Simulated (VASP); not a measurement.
# CuRh₂S₄: density of states

Cuprorhodsite (CuRh₂S₄) in the cubic space group Fd3̄m, with a = 9.711 Å. A PBEsol calculation by VASP (5 × 5 × 5 k-points). The cell was relaxed with PBEsol. Zero is the Fermi level.

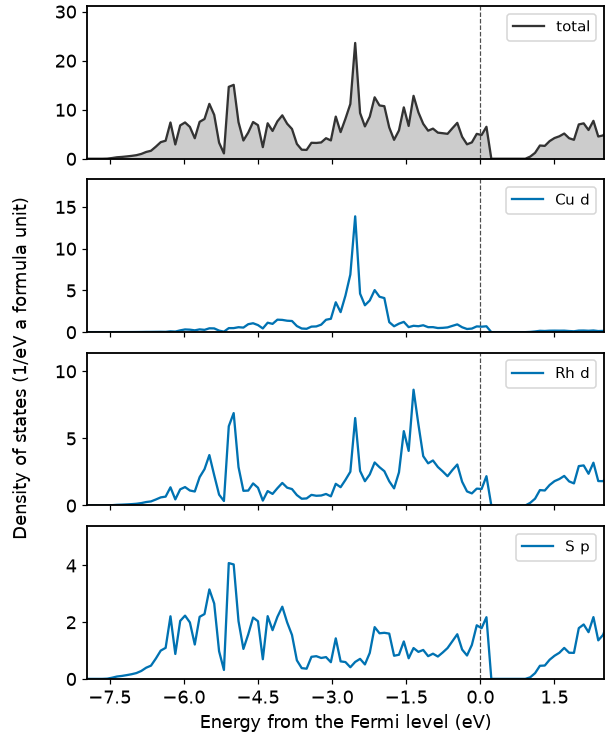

The density of states at the Fermi level is 4.7 per eV and formula unit; within 0.3 eV of it the states are a mix of S p (35 %) and Rh d (30 %). The filled states reach without a break from zero down to about −7.5 eV and hold 45 electrons a formula unit. The run's other 20 electrons a formula unit lie deeper. The curves by orbital and the shares of the total count only what lies inside spheres round the atoms; the rest lies between them. The run leaves out spin–orbit coupling, which splits some of these states by up to a few tenths of an eV.

Cost of the run (VASP, SCF and DOS, PBEsol, CuRh2S4, 14 atoms, k-mesh 5×5×5, cutoff 400 eV): 41 s of wall time on 8 MPI ranks of Intel Xeon 6975P-C (Granite Rapids), shared host.
